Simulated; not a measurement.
# Single-point calculation, with input and output: Ta2Si

Ta2Si (6 atoms in the cell), computed with DFT PBE, scalar-relativistic, plane waves, PAW, no spin polarisation.

The structure derives from a Materials Project entry. It belongs to a series of runs on one base structure; here: bulk in the cell of the (1 0 0) plane.

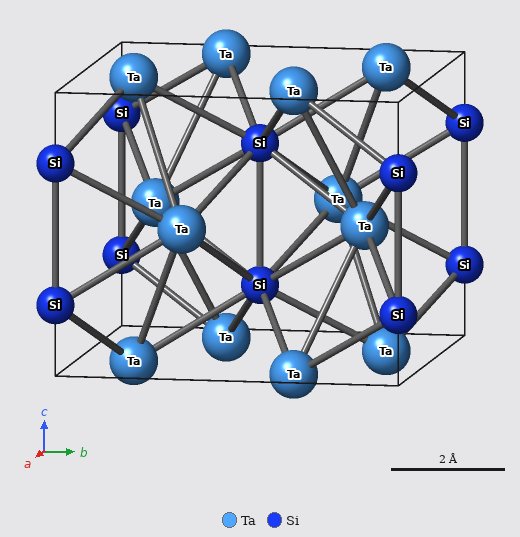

The structure as given in the input (ball-and-stick view of the cell 2 times as large as that of the calculation, set on its symmetry axes, seen slightly off an axis). An atom can appear more than once, as a periodic image.

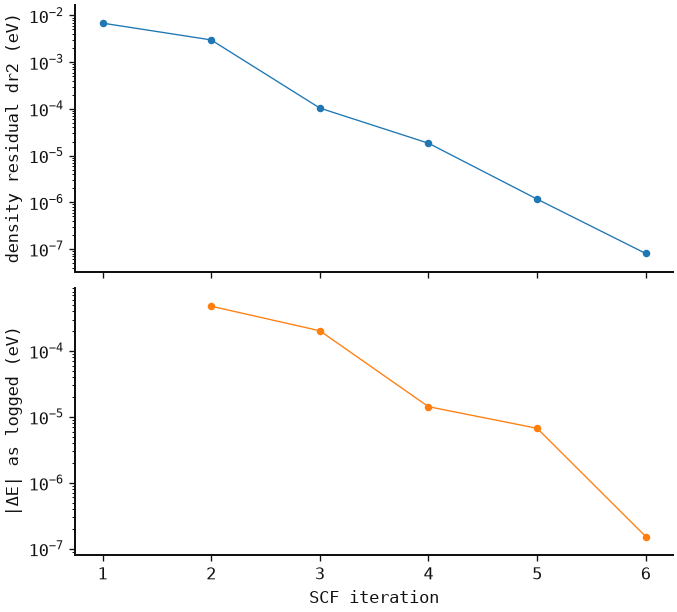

Convergence of the self-consistent field: density residual dr2 and size of the energy change against the SCF iteration. The residual falls at every step.

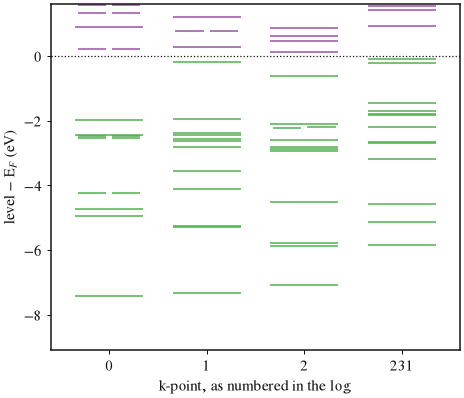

Kohn–Sham levels near the Fermi level (dotted) at the few k-points that the log prints; levels within 0.02 eV of each other stand side by side. The system is metallic on the full mesh.

These pictures come from the run below.

**Input**
```yaml
crystal:
  lattice:
    - [5.082511099, 0.0, 0.0]
    - [0.0, 6.1926595373, 0.0]
    - [2.5412555495, -3.0963297687, 3.0963297687]
  atoms:
    - { symbol: Ta, position: [0.163315926, 0.5, 0.673368148] }
    - { symbol: Ta, position: [0.663315926, 0.173368148, 0.673368148] }
    - { symbol: Ta, position: [0.836684074, 0.5, 0.326631852] }
    - { symbol: Ta, position: [0.336684074, 0.826631852, 0.326631852] }
    - { symbol: Si, position: [0.75, 0.0, 0.0] }
    - { symbol: Si, position: [0.25, 0.0, 0.0] }
basis:
  ecutwfc: 420
kpoints:
  mp_grid: { grid: [7, 6, 11] }
hamiltonian:
  xc: pbe
scf:
  occupations: { method: gaussian, width: 0.1 }
output:
  forces: true
  stress: true
  eigenvalues: true
```

Launch command:
```bash
dft run input.yaml --threads 2 --pin off --max-ram 5120MiB --backend cpu --events-out ev --progress --plain --runs-dir out
```

**Output**
```
Warning: crystal.symmetry: narrowed to the stabiliser of the k-point mesh — unitary ops 16 → 2; excluded 14 operations that carry a point of the 7×6×11 mesh (shift [0, 0, 0]) off the mesh (the run samples exactly the mesh kpoints.mp_grid names, as under crystal.symmetry.detect: false, and its converged state has the mesh's symmetry, not the crystal's; ε∞, the Born charges and the force constants of a linear response (`dielectric:` by the response, `phonons.method: dfpt`) are averaged over those of the crystal's operations that the state keeps within a tolerance, where `mesh_tensors`, `unaveraged_element` or `gamma_mean_max_change_ev_ang2` stands beside them; a row that `dielectric.field_direction` solves alone is averaged likewise, with nothing beside; a Γ-centred mesh of equal divisions is mapped onto itself by every operation and keeps the whole group, as does a half-shifted one under kpoints.further_shifts: images)
Engine: dft, x86_64-unknown-linux-gnu
Pseudopotentials: kind: paw
Pseudopotential: Ta, paw, valence charge 13, recommended cutoff 420 eV (normal), Ta.paw
Pseudopotential: Si, paw, valence charge 4, recommended cutoff 420 eV (normal), Si.paw
Functional definition: PBE
  parameter kappa = 0.804
  parameter beta = 0.06672455060314922
  exchange = pbe_x(kappa = kappa, mu = beta*pi^2/3)
  correlation = pbe_c(beta = beta)
Crystal: 6 atoms, lattice volume = 97.455 Å³
Basis set: ecut = 420 eV, 1945 PW (Γ), exchange–correlation on 72×90×72 points (8 copies of the dense FFT grid, shifted against one another)
Bands: 36, of which v1, the nominal top of the filled ones, is band 30 counted from 1 (29 counted from 0)
Symmetry: 2 space group operations
k-points: 232 of 462
Non-local potential: Ta, projectors of the file, l = 0: 3, l = 1: 2, l = 2: 2, l = 3: 1
Non-local potential: Si, projectors of the file, l = 0: 2, l = 1: 2, l = 2: 2
PAW form: soft (Blöchl's): semilocal exchange-correlation on the pseudo side does not see the compensation charge
PAW one-centre angular grid: Ta, 590 points (default); XC on 64 Gauss nodes
PAW one-centre angular grid: Si, 110 points (default); XC on 64 Gauss nodes
Initial density: superposition of atomic densities (neutral atoms: chi_scale 0, normalization atom), corrected by the library's trained network
Initial wavefunctions: pseudopotential atomic-orbital guess
Functional: x = pbe(κ = 0.804, μ = 0.2195149727645171), c = pbe(β = 0.06672455060314922)
SCF iter   1: F=—  HF=-41004.001688 eV  |F-HF|=—  |Δ(HF+E_count)|=         —  Δρ=3.12e-3  dr2=6.84e-3  ethr=1.77e-3  ⟨swp⟩=5.6  Hψ=35456  notcnv=0
preconditioner: auto → Kerker (q_TF=auto, 2.516 Å⁻¹)  [metal: Δε(μ)=0.002 eV  Ē_g=5.411 eV  σ=0.100 eV  W_gap=0.01  n_scr=18 (ndim 8)  ℏωp=19.9 eV  f_vac=0.000  D(μ)=3.38/eV (n_scr^D=18)]
SCF iter   2: F=—  HF=-41004.001209 eV  |F-HF|=—  |Δ(HF+E_count)|=   4.79e-4  Δρ=1.92e-3  dr2=2.99e-3  ethr=1.14e-5  ⟨swp⟩=2.0  Hψ=14569  notcnv=0
SCF iter   3: F=—  HF=-41004.001007 eV  |F-HF|=—  |Δ(HF+E_count)|=   2.03e-4  Δρ=2.61e-4  dr2=1.04e-4  ethr=4.98e-6  ⟨swp⟩=2.0  Hψ=11158  notcnv=0
SCF iter   4: F=—  HF=-41004.000992 eV  |F-HF|=—  |Δ(HF+E_count)|=   1.43e-5  Δρ=1.16e-4  dr2=1.84e-5  ethr=1.73e-7  ⟨swp⟩=2.0  Hψ=11309  notcnv=0
SCF iter   5: F=—  HF=-41004.000986 eV  |F-HF|=—  |Δ(HF+E_count)|=   6.72e-6  Δρ=2.24e-5  dr2=1.17e-6  ethr=3.06e-8  ⟨swp⟩=2.0  Hψ=11393  notcnv=0
SCF iter   6: F=-41004.000985 eV  HF=-41004.000985 eV  |F-HF|=6.08e-8  |Δ(HF+E_count)|=   1.53e-7  Δρ=6.73e-6  dr2=8.03e-8  ethr=1.67e-10  ⟨swp⟩=8.0  Hψ=37414  notcnv=0
SCF 1 converged in 6 iterations: F = -41004.000985 eV  dr2 = 8.03e-8
  greatest PAW one-centre occupation: 0.999 electrons in one spin orbital (limit 2), on the Ta atom at site 3 (counted from 0), in its partial waves of l = 0
SCF converged after 6 iterations
Free energy (F): -41004.000985 eV
Harris-Foulkes:  -41004.000985 eV  (|F-HF|=6.08e-8)
Internal energy: -41003.984021 eV  (E = F + TS)
E sigma→0 (E₀):  -41003.992503 eV
Entropy (-TS):   -0.016964 eV (-2.827 meV/atom)
Fermi energy:    17.327964 eV
--- Per-component energies (eV) ---
  E_band       = -432.226848
  E_kinetic    = 1550.998992
  E_local      = -2514.885914  (includes V_loc(G=0)·N_el)
  E_nonlocal   = 107.672727
  E_hartree    = 898.661281
  E_xc         = -988.916466
  E_vxc        = -915.943132  (∫ρ·V_xc dr)
  E_paw        = -34612.173542  (= ΣΔE_a)
  E_vpaw       = -457.390920  (= ΣTr[D̂ρ^β])
  E_aug_tail   = 0.000578  (compensation charges beyond the density's cutoff)
  E_ewald      = -5445.341678
  E_smearing   = -0.016964  (= −TS)
  E_closure    = -0.000000  (closes the sum)
  Σ components = -41004.000985   (vs F -41004.000985, Δ=0.00e0)
--- Forces (eV/Å), atoms counted from 1 ---
  atom   1  Ta    -0.00065726     0.00145909    -0.00822078
  atom   2  Ta    -0.00198179    -0.00494556    -0.00080164
  atom   3  Ta     0.00065726    -0.00145909     0.00822078
  atom   4  Ta     0.00198179     0.00494556     0.00080164
  atom   5  Si     0.00161564     0.00145593    -0.00020123
  atom   6  Si    -0.00161564    -0.00145593     0.00020123
  max |Σ_I F_I| component: 2.17e-19 eV/Å
--- Stress (GPa, compression-positive) ---
        0.263179       0.010274      -0.016686
        0.010274      -0.098423       0.027110
       -0.016686       0.027110      -0.164941
  P = ⅓ Tr σ = -0.0001 GPa (-0.001 kbar)
--- Band table (eV; the first three rows and the last of 232) ---
  k-point 0: bands = ["-50.4951", "-50.4595", "-50.4208", "-50.4192", "-17.1928", "-17.1924", "-17.1832", "-17.1363", "-17.1343", "-17.1029", "-17.1018", "-16.9976", "-16.8745", "-16.6429", "-16.6176", "-16.6157", "5.3606", "9.9065", "12.3887", "12.6096", "13.0921", "13.0930", "14.7893", "14.7906", "14.8566", "14.8581", "14.8843", "15.3412", "17.5424", "17.5472", "18.2361", "18.6564", "18.6572", "18.8927", "18.8930", "19.0005"]
  k-point 1: bands = ["-50.4929", "-50.4594", "-50.4220", "-50.4203", "-17.2147", "-17.2108", "-17.1592", "-17.1393", "-17.1274", "-17.0905", "-17.0896", "-17.0051", "-16.8540", "-16.6473", "-16.6325", "-16.6238", "5.4955", "9.9945", "12.0433", "12.0647", "13.2093", "13.7721", "14.5300", "14.6939", "14.7698", "14.8986", "14.9641", "15.3718", "17.1490", "17.6141", "18.1008", "18.1138", "18.5331", "19.3066", "19.3735", "19.4515"]
  k-point 2: bands = ["-50.4867", "-50.4590", "-50.4257", "-50.4232", "-17.2485", "-17.2113", "-17.2058", "-17.1056", "-17.1033", "-17.0740", "-17.0567", "-17.0070", "-16.8106", "-16.6714", "-16.6598", "-16.6452", "5.8727", "10.2489", "11.4567", "11.5581", "12.8189", "14.4070", "14.4493", "14.5306", "14.7386", "15.1072", "15.1259", "15.2347", "16.7252", "17.4530", "17.8018", "17.9370", "18.2029", "19.7602", "20.1121", "20.1828"]
  k-point 231: bands = ["-50.4626", "-50.4560", "-50.4393", "-50.4369", "-17.3125", "-17.2289", "-17.1918", "-17.1473", "-17.0795", "-17.0085", "-16.9957", "-16.8944", "-16.8532", "-16.8244", "-16.6393", "-16.6293", "7.5428", "7.7306", "11.4981", "12.2095", "12.7660", "14.1587", "14.6513", "14.6863", "15.1353", "15.5037", "15.5379", "15.6178", "15.8760", "17.1269", "17.2275", "18.2621", "18.7475", "18.8821", "19.4192", "19.5892"]
```

**Key numbers**

- outcome: converged
- space group (tolerance 0.01 Å): I4/mcm (140)
- electrons treated: 60
- free energy: −41004.0010 eV
- Fermi energy: 17.328 eV
- gap on the k-point mesh: none (metallic)
- pressure: 0.00 GPa
- largest force (length of the vector): 0.008 eV/Å
- hardware: 2 threads of Intel Xeon (Sapphire Rapids), 192 GiB of memory available, shared host
- wall time: 18 s (CPU time 35 s)
- peak memory: 0.82 GiB

**Notes**

Warnings of the run: the k-point mesh lowers the symmetry that the run can use. Spin–orbit coupling is left out, which matters for Ta.
